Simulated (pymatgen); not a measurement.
# Ba₄PbBi₃O₁₂: X-ray and neutron lines compared

Ba₄PbBi₃O₁₂ (space group C2/m, No. 12), with a = 10.779 Å, b = 6.227 Å, c = 10.774 Å and β = 109.1° (computed by DFT). Both patterns were computed from this one structure by kinematic theory, for X-rays of 0.1173 Å and neutrons of 1.494 Å (nuclear scattering alone). The axis Q = 4π sin θ/λ doesn’t depend on the wavelength, so lines of the same planes stand at the same place.

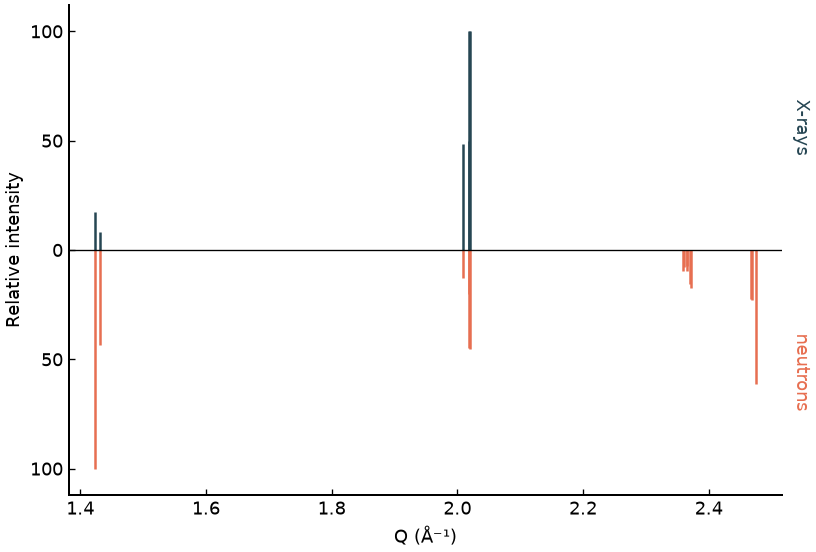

In the range that both cover, (311̄) (d = 3.112 Å) is the strongest line with X-rays and (111) (d = 4.413 Å) with neutrons. (111) goes from 17 % with X-rays to 100 % with neutrons. (311̄) goes from 100 % with X-rays to 45 % with neutrons. X-rays scatter from electrons, so Bi with 83 of them outweighs O with 8, and the atoms' scattering falls off towards high Q. Neutrons scatter from nuclei, without such a fall-off, and with scattering lengths that have nothing to do with the number of electrons: 8.5 fm for Bi, 9.4 fm for Pb, 5.1 fm for Ba and 5.8 fm for O. The X-ray pattern was computed with the atoms at rest, the neutron pattern with B factors of 0.8 to 1.7 Å². Both patterns are scaled to their strongest line in the range shown; lines under about 2 % are missing. The structure is taken as given: this run doesn't tell whether it is the form that the compound takes at room conditions.

Measured cost of the runs behind these results (pymatgen, Ba4Bi3PbO12), all on 1 thread of Arm Neoverse V2, shared host:

| run | wall time |
| --- | --- |
| X-ray powder pattern | 1.2 s |
| neutron powder pattern | 1.2 s |
